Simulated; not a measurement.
## Monolayer T-TaS2, strain +3 %: surface electronic structure

Wanted: the bands by layer, the work function or ionisation potential, and valence spectra of monolayer T-TaS2, strain +3 %. The plain 1×1 cell leaves out the charge-density wave that the real sheet forms. Spin–orbit coupling is left out of the bands unless a step names it.

Method: DFT, PBEsol, plane-wave PAW, scalar-relativistic; PAW set soft_1.

## Step 1: The structure

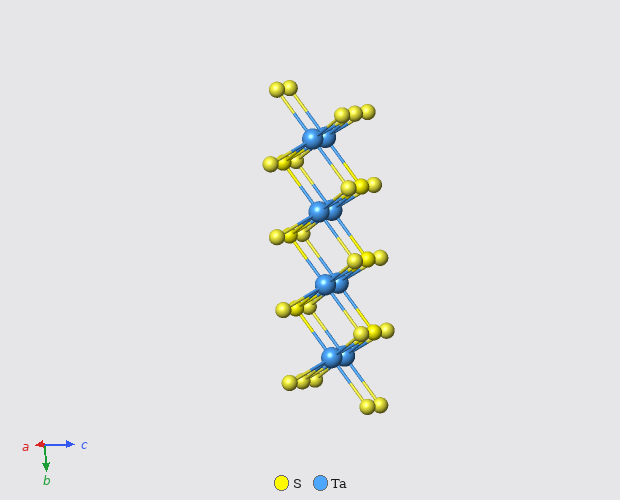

The starting structure, seen from the side, with the c axis across the page (sulfur yellow, tantalum blue). 1×3×1 cells are drawn. Some periodic images of atoms are drawn too.

The cell holds 3 atoms: 2 S and 1 Ta. Its edges and angles: a = 3.450 Å, b = 3.451 Å, c = 17.930 Å, α = 90.0°, β = 90.0°, γ = 120.0°. It derives from TaS2. How the cell was made: sheets cut from a layered crystal; 1 sheet; biaxial strain (%): 3. Regions: L1, 1 atom (1 S); L2, 1 atom (1 Ta); L3, 1 atom (1 S). Vacuum lies along c.

## Step 2: Relaxing the atoms

Levels and vacuum steps follow bond lengths, so the atoms are relaxed first. A dispersion term is on.

Input file input.yaml:

```yaml
crystal:
  lattice:
    - [3.4505, 0.0, 0.0]
    - [-1.72525, 2.9882206561, 0.0]
    - [0.0, 0.0, 17.93]
  atoms:
    - { symbol: S, position: [0.333333333, 0.666666667, 0.581706637] }
    - { symbol: Ta, position: [0.0, 0.0, 0.5], spin: -0.6 }
    - { symbol: S, position: [0.666666667, 0.333333333, 0.418293363] }
magnetization:
  spin_polarized: true
kpoints:
  mp_grid: { grid: [6, 6, 1] }
scf:
  occupations: { method: fermi_dirac, width: 0.02 }
  n_extra_bands: 8
hamiltonian:
  xc: pbesol
  pseudopotentials: { kind: paw, paw: { folder: soft_1 }, xc_functional: pbe }
  dispersion: d3bj
output:
  forces: true
  write_potential: true
  volumetric_format: []
relax:
  f_tol: 0.03
  max_steps: 45
```

Launch:

```bash
dft run input.yaml --threads 4 --pin off --max-ram 11264MiB --backend cpu --events-out ev --progress --plain --runs-dir out
```

Numbers of over 12 decimals in the logs are rounded to 6 here.

The log of the run:

```text
scf.n_extra_bands = 8 over 13 filled bands (N_el = 25.0): the run solves 21 bands
Engine: dft, aarch64-unknown-linux-gnu
Pseudopotentials: kind: paw
Pseudopotential: S, paw, valence charge 6, recommended cutoff 420 eV (normal), soft_1/S.paw
Pseudopotential: Ta, paw, valence charge 13, recommended cutoff 420 eV (normal), soft_1/Ta.paw
Functional definition: PBEsol
  exchange = pbesol_x
  correlation = pbesol_c
Crystal: 3 atoms, lattice volume = 184.874 Å³
Basis set: ecut = 420 eV, 3563 PW (Γ), exchange–correlation on 48×48×240 points (8 copies of the dense FFT grid, shifted against one another)
Bands: 21, of which v1, the nominal top of the filled ones, is band 13 counted from 1 (12 counted from 0)
Symmetry: 12 space group operations
Space group: P-3m1 (ITA 164), of the structure as read, at distance tolerance 5.7e-5 Å
Magnetic group: BNS 164.85 (UNI 1315), of the structure as read, at distance tolerance 5.7e-5 Å
k-points: 7 of 36
Non-local potential: S, projectors of the file, l = 0: 2, l = 1: 2, l = 2: 1
Non-local potential: Ta, projectors of the file, l = 0: 3, l = 1: 2, l = 2: 2, l = 3: 1
PAW form: soft (Blöchl's): semilocal exchange-correlation on the pseudo side does not see the compensation charge
PAW frozen core: S, regenerated for the run's functional, and the local potential with it (the file was generated under x = pbe(κ = 0.804, μ = 0.219515), c = pbe(β = 0.066725))
PAW frozen core: Ta, regenerated for the run's functional, and the local potential with it (the file was generated under x = pbe(κ = 0.804, μ = 0.219515), c = pbe(β = 0.066725))
PAW one-centre angular grid: S, 110 points (default); XC on 64 Gauss nodes
PAW one-centre angular grid: Ta, 590 points (default); XC on 64 Gauss nodes
Initial density: superposition of atomic densities (neutral atoms: chi_scale 0, normalization atom)
Starting moments: Σ|m| = 0.6 μB on 1 of 3 sites
Initial wavefunctions: pseudopotential atomic-orbital guess
Functional: x = pbesol(κ = 0.804, μ = 0.123457), c = pbesol(β = 0.046)
SCF iter   1: F=—  HF=-11581.567568 eV  |F-HF|=—  |Δ(HF+E_count)|=         —  Δρ=1.41e-2 (↑1.30e-2 ↓1.41e-2)  dr2=1.77e0  dr2_m=7.86e-3  M=-0.476 μB ∫|m|=0.490 μB  β_m=0.30  ethr=3.10e-3  ⟨swp⟩=10.6  Hψ=2174  notcnv=0
Mixer restart at iter 1: flushing history
preconditioner: auto → none  [insulator: Δε(μ)=0.078 eV  Ē_g=10.948 eV  σ=0.020 eV  W_gap=0.72  n_scr=10 (ndim 8)  ℏωp=11.3 eV  f_vac=0.629  D(μ)=3.26/eV (n_scr^D=10)  ε∞_Penn≈2.1]
SCF iter   2: F=—  HF=-11581.030531 eV  |F-HF|=—  |Δ(HF+E_count)|=   5.37e-1  Δρ=7.22e-3 (↑6.81e-3 ↓7.22e-3)  dr2=3.15e-1  dr2_m=6.15e-3  M=-0.366 μB ∫|m|=0.393 μB  β_m=0.38  ethr=3.10e-3  ⟨swp⟩=3.1  Hψ=618  notcnv=0  defer=32
preconditioner: auto → LDOS  [metal: Δε(μ)=0.018 eV  Ē_g=10.657 eV  σ=0.020 eV  W_gap=0.22  n_scr=10 (ndim 8)  ℏωp=11.3 eV  f_vac=0.634  D(μ)=6.04/eV (n_scr^D=54)]
spin=Collinear: LDOS preconditioning applied to the charge; magnetization (m = ρ↑ − ρ↓) channel mixes plain (no charge-response kernel on spin).
SCF iter   3: F=—  HF=-11580.942304 eV  |F-HF|=—  |Δ(HF+E_count)|=   8.82e-2  Δρ=3.63e-3 (↑3.63e-3 ↓3.60e-3)  dr2=5.54e-2  dr2_m=4.91e-3  M=-0.248 μB ∫|m|=0.300 μB  β_m=0.57  ethr=1.26e-3  ⟨swp⟩=2.6  Hψ=486  notcnv=0  defer=39
SCF iter   4: F=—  HF=-11580.981123 eV  |F-HF|=—  |Δ(HF+E_count)|=         —  Δρ=2.55e-3 (↑2.22e-3 ↓2.55e-3)  dr2=6.15e-3  dr2_m=8.44e-3  M=-0.052 μB ∫|m|=0.083 μB  β_m=0.57  ethr=2.22e-4  ⟨swp⟩=3.4  Hψ=510  notcnv=0  defer=39
SCF iter   5: F=—  HF=-11580.979244 eV  |F-HF|=—  |Δ(HF+E_count)|=   1.88e-3  Δρ=1.03e-3 (↑1.01e-3 ↓1.03e-3)  dr2=5.28e-4  dr2_m=1.62e-3  M=-0.042 μB ∫|m|=0.058 μB  β_m=0.78  ethr=2.46e-5  ⟨swp⟩=2.6  Hψ=561  notcnv=0  defer=42
SCF iter   6: F=—  HF=-11580.979885 eV  |F-HF|=—  |Δ(HF+E_count)|=   6.41e-4  Δρ=2.90e-4 (↑2.90e-4 ↓2.18e-4)  dr2=5.26e-5  dr2_m=1.03e-4  M=-0.021 μB ∫|m|=0.024 μB  β_m=0.79  ethr=2.11e-6  ⟨swp⟩=2.6  Hψ=620  notcnv=0  defer=42
SCF iter   7: F=—  HF=-11580.979943 eV  |F-HF|=—  |Δ(HF+E_count)|=   5.81e-5  Δρ=9.36e-5 (↑9.36e-5 ↓9.03e-5)  dr2=4.19e-7  dr2_m=1.41e-5  M=-0.010 μB ∫|m|=0.010 μB  β_m=0.90  ethr=2.10e-7  ⟨swp⟩=2.6  Hψ=541  notcnv=0  defer=42
SCF iter   8: F=—  HF=-11580.979960 eV  |F-HF|=—  |Δ(HF+E_count)|=   1.65e-5  Δρ=3.21e-5 (↑3.21e-5 ↓2.64e-5)  dr2=7.67e-7  dr2_m=1.33e-6  M=-0.003 μB ∫|m|=0.003 μB  β_m=0.95  ethr=1.68e-9  ⟨swp⟩=4.1  Hψ=748  notcnv=0  defer=42
SCF iter   9: F=—  HF=-11580.979961 eV  |F-HF|=—  |Δ(HF+E_count)|=   1.82e-6  Δρ=5.26e-6 (↑5.26e-6 ↓5.11e-6)  dr2=2.32e-8  dr2_m=4.07e-8  M=-0.000 μB ∫|m|=0.000 μB  β_m=0.96  ethr=1.68e-9  ⟨swp⟩=2.6  Hψ=522  notcnv=0  defer=42
SCF iter  10: F=-11580.979961 eV  HF=-11580.979961 eV  |F-HF|=1.38e-8  |Δ(HF+E_count)|=   3.03e-8  Δρ=1.65e-6 (↑1.57e-6 ↓1.65e-6)  dr2=9.57e-10  dr2_m=4.04e-9  M=-0.000 μB ∫|m|=0.000 μB  ethr=9.27e-11  ⟨swp⟩=7.3  Hψ=1854  notcnv=0
WARN: the starting moments were not kept: the SCF closed with an absolute magnetisation of 2.6e-4 μB, where they sum to 0.6 μB in size (1 site). That is at most 0.1 of that sum. Measured as dr2_m measures the in/out step, that magnetisation stands 9.1e-9 eV from none, at or under the dr2_threshold of 2.3e-5 eV: it is no larger than a step whose dr2_m would equal this threshold. The system may hold no moment; this SCF [...]
SCF 1 converged in 10 iterations: F = -11580.979961 eV  dr2 = 9.57e-10
  greatest PAW one-centre occupation: 0.999 electrons in one spin orbital (limit 2), on the Ta atom at site 1 (counted from 0), in its partial waves of l = 0
relax step   1: F+E_penalty+E_count = -11580.97996144 eV  Δ(F+E_penalty+E_count) = +0.000e0 eV  max|allowed force component| = 2.298e-2 eV/Å  Δτ_max = 0.0000 Å  (10 SCF iters, dr2 threshold 2.25e-5 eV, accepted)
Initial density: handed on by an earlier stage of this run
Starting moments: Σ|m| = 0.6 μB on 1 of 3 sites; this step starts from the density that it was given
Initial wavefunctions: those handed on with the density
iter 1 solved again at ethr=4.00e-12 eV; its pass at ethr=3.10e-3 eV (dr2=1.00e-9 eV) is discarded
SCF iter   1: F=—  HF=-11580.979961 eV  |F-HF|=—  |Δ(HF+E_count)|=         —  Δρ=2.19e-6 (↑2.13e-6 ↓2.19e-6)  dr2=9.73e-10  dr2_m=7.61e-9  M=-0.000 μB ∫|m|=0.000 μB  β_m=0.65  ethr=4.00e-12  ⟨swp⟩=1.0  Hψ=924  notcnv=0  defer=42
preconditioner: auto → none  [insulator: Δε(μ)=0.259 eV  Ē_g=10.440 eV  σ=0.020 eV  W_gap=0.92  n_scr=10 (ndim 8)  ℏωp=11.3 eV  f_vac=0.641  D(μ)=2.55/eV (n_scr^D=8)  ε∞_Penn≈2.2]
iter 2 did not close the SCF: its close was put off for a magnetic moment that had not settled (scf_convergence_deferred on its scf_iter line)
SCF iter   2: F=-11580.979961 eV  HF=-11580.979961 eV  |F-HF|=2.34e-9  |Δ(HF+E_count)|=   7.92e-9  Δρ=1.07e-6 (↑9.02e-7 ↓1.07e-6)  dr2=1.68e-9  dr2_m=1.55e-9  M=-0.000 μB ∫|m|=0.000 μB  β_m=0.65  ethr=3.89e-12  ⟨swp⟩=6.6  Hψ=1626  notcnv=0
iter 3 did not close the SCF: its close was put off for a magnetic moment that had not settled (scf_convergence_deferred on its scf_iter line)
SCF iter   3: F=-11580.979961 eV  HF=-11580.979961 eV  |F-HF|=5.21e-9  |Δ(HF+E_count)|=   6.43e-9  Δρ=6.52e-7 (↑6.52e-7 ↓5.33e-7)  dr2=6.02e-9  dr2_m=3.16e-10  M=-0.000 μB ∫|m|=0.000 μB  β_m=0.55  ethr=3.89e-12  ⟨swp⟩=6.2  Hψ=1668  notcnv=0
iter 4 did not close the SCF: its close was put off for a magnetic moment that had not settled (scf_convergence_deferred on its scf_iter line)
SCF iter   4: F=-11580.979961 eV  HF=-11580.979961 eV  |F-HF|=9.39e-10  |Δ(HF+E_count)|=   1.14e-9  Δρ=1.72e-7 (↑1.72e-7 ↓1.27e-7)  dr2=2.89e-11  dr2_m=2.84e-11  M=-0.000 μB ∫|m|=0.000 μB  β_m=0.66  ethr=3.89e-12  ⟨swp⟩=6.1  Hψ=1627  notcnv=0
SCF iter   5: F=-11580.979961 eV  HF=-11580.979961 eV  |F-HF|=7.09e-11  |Δ(HF+E_count)|=  8.97e-10  Δρ=7.33e-8 (↑7.33e-8 ↓3.28e-8)  dr2=1.70e-11  dr2_m=3.54e-12  M=-0.000 μB ∫|m|=0.000 μB  ethr=1.00e-12  ⟨swp⟩=5.4  Hψ=1405  notcnv=0
the starting moments were not kept: the SCF closed with an absolute magnetisation of 7.1e-6 μB, where they sum to 0.6 μB in size (1 site). That is at most 0.1 of that sum. Measured as dr2_m measures the in/out step, that magnetisation stands 5.9e-12 eV from none, at or under the dr2_threshold of 1.0e-7 eV: it is no larger than a step whose dr2_m would equal this threshold.
SCF 2 converged in 5 iterations: F = -11580.979961 eV  dr2 = 1.70e-11
relax step   2: F+E_penalty+E_count = -11580.97996145 eV  Δ(F+E_penalty+E_count) = -6.641e-9 eV  max|allowed force component| = 2.297e-2 eV/Å  Δτ_max = 0.0000 Å  (5 SCF iters, accepted)
NSCF: frozen V_eff on 7 k-points
the band table was solved once a step of the walk had ended and its energy, with any forces and stress, was formed, with the checks that follow a solve (2450 applications of the Hamiltonian). They found nothing against the state; the energy, forces and stress were not computed again (output.eigenvalues in the input reference)
WARN: The input density's exchange-correlation potential varies sharply where the density is thin. Do not read a vacuum level from v_tot or v_xc, or from such a field of the output density. On a cell that repeats whose density bears no net charge and no dipole along the vacuum's axis use v_es (v_loc + v_h of the components); under efield.dipole_correction with no amplitude use v_es + v_field, which holds any external [...]
SCF converged after 5 iterations
Magnetization: -0.0000 μB (12.5000 up, 12.5000 down)
Absolute magnetization: 0.0000 μB (∫|ρ↑−ρ↓|, with the PAW one-centre terms)
Spin contamination: 0.0000 ħ² per cell (⟨S²⟩ above its minimum at these occupations)
Per-site moments (μB) at R_I (Å): [(-3.296741649412593e-8, 1.020041), (-2.9088046248984595e-6, 1.020041), (-3.296741650270773e-8, 1.020041)]
Free energy (F): -11580.979961 eV
Harris-Foulkes:  -11580.979961 eV  (|F-HF|=7.09e-11)
Internal energy: -11580.976120 eV  (E = F + TS)
E sigma→0 (E₀):  -11580.978041 eV
Entropy (-TS):   -0.003841 eV (-1.280 meV/atom)
Fermi energy:    -0.067161 eV
--- Per-component energies (eV) ---
  E_band       = -456.826253
  E_kinetic    = 601.632559
  E_local      = -10924.473675  (includes V_loc(G=0)·N_el)
  E_nonlocal   = 60.913351
  E_hartree    = 5163.428740
  E_xc         = -493.828218
  E_vxc        = -397.281695  (∫ρ·V_xc dr)
  E_paw        = -9365.895836  (= ΣΔE_a)
  E_vpaw       = -124.474163  (= ΣTr[D̂ρ^β])
  E_aug_tail   = 0.000102  (compensation charges beyond the density's cutoff)
  E_ewald      = 3377.561281
  E_disp       = -0.652037  (pairwise vdW)
  E_core_change = 0.337612  (= ΣΔE_core)
  E_smearing   = -0.003841  (= −TS)
  E_closure    = -0.000000  (closes the sum)
  Σ components = -11580.979961   (vs F -11580.979961, Δ=0.00e0)
--- Forces (eV/Å), atoms counted from 1 ---
  atom   1  S      0.00000000     0.00000000    -0.02297182
  atom   2  Ta    -0.00000000    -0.00000000     0.00000000
  atom   3  S     -0.00000000    -0.00000000     0.02297182
  max |Σ_I F_I| component: 1.16e-18 eV/Å
--- Band table (eV; the first three rows and the last of 14) ---
  k-point 0 ↑: bands = [... 9 lower, -2.6790, -1.2428, -1.2428, -0.2788, -0.2788, 0.4515, 3.8407, 3.8407, ... 4 higher]
  k-point 1 ↑: bands = [... 9 lower, -3.2092, -2.1639, -2.1279, -0.3360, 0.7379, 1.1083, 3.0253, 3.7347, ... 4 higher]
  k-point 2 ↑: bands = [... 9 lower, -4.1691, -2.6343, -2.5330, -0.9189, 1.5239, 1.8560, 3.9464, 4.0571, ... 4 higher]
  k-point 6 ↓: bands = [... 9 lower, -3.7667, -3.7667, -3.5815, 0.7109, 1.4400, 1.4400, 3.9907, 3.9907, ... 4 higher]
--- Relaxed structure (2 steps of the walk, 2 accepted, 0 SCFs on fresh bases) ---
  F+E_penalty+E_count = -11580.97996145 eV   max|allowed force component| = 2.297e-2 eV/Å
  atoms:
    - { symbol: S, position: [0.333333, 0.666667, 0.581706637] }
    - { symbol: Ta, position: [0.0, 0.0, 0.500000] }
    - { symbol: S, position: [0.666667, 0.333333, 0.418293] }
```

Elapsed: 2.8 s, on 4 threads of Arm Neoverse V1, shared host; peak memory 0.44 GiB; 9.7 s of CPU time.

No atom moved by 0.005 Å in the relaxation.

This step gave:

- free energy: -11580.9800 eV
- energy at zero smearing: -11580.9780 eV
- smearing term TS: 0.003841 eV
- Fermi energy: -0.06716 eV
- symmetry operations: 12
- work function, upper face: 4.911 eV
- work function, lower face: 4.911 eV

The starting moments have collapsed: the run ends non-magnetic.

## Step 3: Bands by layer

The main run: bands along the zone's path, the projected DOS and the planar potential.

Input file input.yaml:

```yaml
crystal:
  lattice:
    - [3.4505000002, 0.0, 0.0]
    - [-1.7252500001, 2.9882206559, 0.0]
    - [0.0, 0.0, 17.93]
  atoms:
    - { symbol: S, position: [0.3333333333, 0.6666666667, 0.581706637] }
    - { symbol: Ta, position: [0.0, 0.0, 0.5], spin: -0.6 }
    - { symbol: S, position: [0.6666666667, 0.3333333333, 0.418293363] }
magnetization:
  spin_polarized: true
kpoints:
  mp_grid: { grid: [12, 12, 1] }
scf:
  occupations: { method: fermi_dirac, width: 0.02 }
  n_extra_bands: 8
hamiltonian:
  xc: pbesol
  pseudopotentials: { kind: paw, paw: { folder: soft_1 }, xc_functional: pbe }
output:
  forces: true
  write_potential: true
  volumetric_format: []
  dos:
    projected: true
    de: 0.05
    e_range: [-30, 12]
    method: { smearing: { sigma: 0.12, scheme: gaussian } }
  eigenstates:
    kpoints:
      - [0.33333333, 0.33333333, 0.0]
      - [0.31666667, 0.31666667, 0.0]
      - [0.3, 0.3, 0.0]
      - [0.28333333, 0.28333333, 0.0]
      - [0.26666667, 0.26666667, 0.0]
      - [0.25, 0.25, 0.0]
      # [... 40 more points ...]
      - [0.36666667, 0.26666667, 0.0]
      - [0.35, 0.3, 0.0]
    e_range: [-8.0, 6.0]
    unfold:
      supercell_matrix: [[1, 0, 0], [0, 1, 0], [0, 0, 1]]
      layers:
        axis: 3
        edges: [0.195204, 0.43872, 0.466537, 0.533463, 0.56128, 0.804796]
```

The log of the run:

```text
[...]
Crystal: 3 atoms, lattice volume = 184.874 Å³
Basis set: ecut = 420 eV, 3563 PW (Γ), exchange–correlation on 48×48×240 points (8 copies of the dense FFT grid, shifted against one another)
Bands: 21, of which v1, the nominal top of the filled ones, is band 13 counted from 1 (12 counted from 0)
Symmetry: 12 space group operations
[...]
k-points: 19 of 144
[...]
Starting moments: Σ|m| = 0.6 μB on 1 of 3 sites
[...]
SCF iter   1: F=—  HF=-11580.978548 eV  |F-HF|=—  |Δ(HF+E_count)|=         —  Δρ=1.57e-2 (↑1.21e-2 ↓1.57e-2)  dr2=1.75e0  dr2_m=3.28e-2  M=-0.129 μB ∫|m|=0.153 μB  β_m=0.30  ethr=3.10e-3  ⟨swp⟩=10.9  Hψ=6140  notcnv=0
[...]
SCF iter  13: F=-11580.335735 eV  HF=-11580.335735 eV  |F-HF|=1.82e-12  |Δ(HF+E_count)|=  1.09e-11  Δρ=2.00e-8 (↑9.66e-9 ↓2.00e-8)  dr2=1.29e-12  dr2_m=3.11e-13  M=0.000 μB ∫|m|=0.000 μB  ethr=1.00e-12  ⟨swp⟩=16.8  Hψ=5636  notcnv=0
SCF 1 converged in 13 iterations: F = -11580.335735 eV  dr2 = 1.29e-12
[...]
WARN: The output density's exchange-correlation potential varies sharply where the density is thin. Do not read a vacuum level from v_tot or v_xc, or from such a field of the output density. On a cell that repeats whose density bears no net charge and no dipole along the vacuum's axis use v_es (v_loc + v_h of the components); under efield.dipole_correction with no amplitude use v_es + v_field, which holds any externa [...]
NSCF: frozen V_eff on 48 k-points
SCF converged after 13 iterations
Magnetization: 0.0000 μB (12.5000 up, 12.5000 down)
Absolute magnetization: 0.0000 μB (∫|ρ↑−ρ↓|, with the PAW one-centre terms)
[...]
Per-site moments (μB) at R_I (Å): [(1.8843076963280745e-7, 1.020041), (5.660096299653999e-6, 1.020041), (1.8843076960950017e-7, 1.020041)]
Free energy (F): -11580.335735 eV
[...]
Internal energy: -11580.332372 eV  (E = F + TS)
E sigma→0 (E₀):  -11580.334053 eV
Entropy (-TS):   -0.003363 eV (-1.121 meV/atom)
Fermi energy:    -0.237606 eV
[...]
--- Forces (eV/Å), atoms counted from 1 ---
  atom   1  S      0.00000000    -0.00000000     0.17362845
  atom   2  Ta     0.00000000     0.00000000     0.00000000
  atom   3  S     -0.00000000     0.00000000    -0.17362845
  max |Σ_I F_I| component: 1.45e-19 eV/Å
--- Band table (eV; the first three rows and the last of 38) ---
  k-point 0 ↑: bands = [... 9 lower, -2.6973, -1.2775, -1.2775, -0.3416, -0.3416, 0.4056, 3.7985, 3.7985, ... 4 higher]
  k-point 1 ↑: bands = [... 9 lower, -2.4762, -2.0218, -1.6563, -0.2185, 0.0743, 0.6254, 3.3950, 3.7449, ... 4 higher]
  k-point 2 ↑: bands = [... 9 lower, -3.2506, -2.1849, -2.1704, -0.3906, 0.6824, 1.0624, 2.9830, 3.6899, ... 4 higher]
  k-point 18 ↓: bands = [... 9 lower, -3.7920, -3.7920, -3.6167, 0.6501, 1.3881, 1.3881, 3.9424, 3.9424, ... 4 higher]
```

Run time: 7.8 s. Hardware: 4 threads; peak memory 0.52 GiB; 29 s of CPU time.

The column dr2 measures how far the density is from self-consistency, as an energy; F and HF (Harris–Foulkes) agree once it is small.

Numbers from this step:

- free energy: -11580.3357 eV
- energy at zero smearing: -11580.3341 eV
- smearing term TS: 0.003363 eV
- Fermi energy: -0.2376 eV
- zero of energy: Fermi level
- share of occupied states in no projected shell: 0.011 of the occupied states in the window
- DOS at the Fermi level: 1.603 states/eV/cell
- work function, upper face: 5.097 eV
- work function, lower face: 5.097 eV

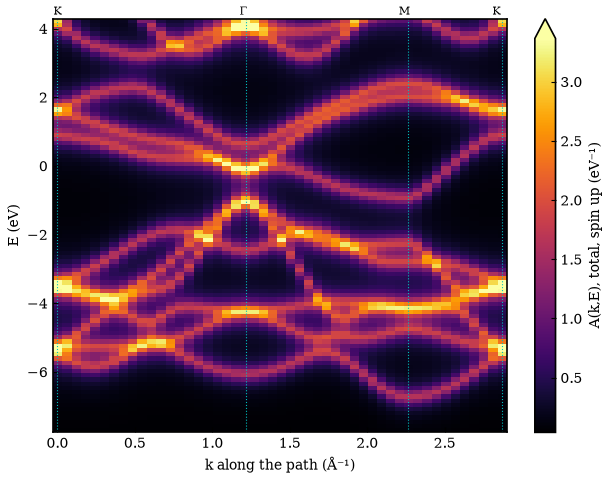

A(k,E), total, spin up over k along the path and E. Zero: Fermi level.

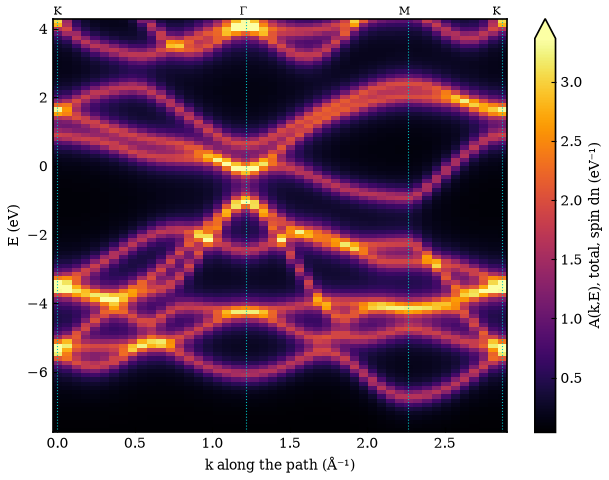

A(k,E), total, spin dn over k along the path and E. Zero: Fermi level.

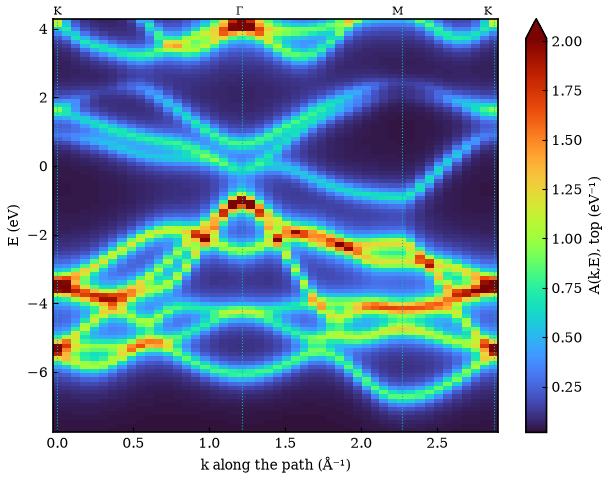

A(k,E), top over k along the path and E. Zero: Fermi level.

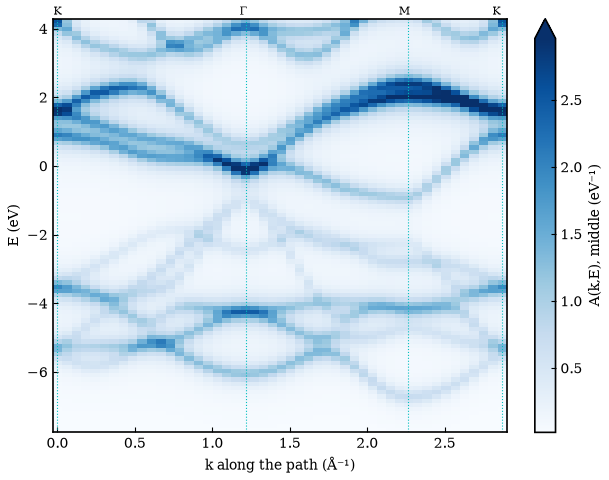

A(k,E), middle over k along the path and E. Zero: Fermi level.

(Continued in part 2 of 2.)

[Logs are printed without paths, hosts, clocks, repeated set-up lines and the standing remarks that a program may print on its own settings, such as how far it seeks lower states.]

[Hosts, paths, dates, database ids (printed as entryN), source tags and the programs' standing remarks are cut or masked in the printed files.]

[Maps of the electrostatic potential energy from the program leave out the sawtooth potential of an applied field or a dipole correction, so their vacuum need not be flat; work functions include it.]
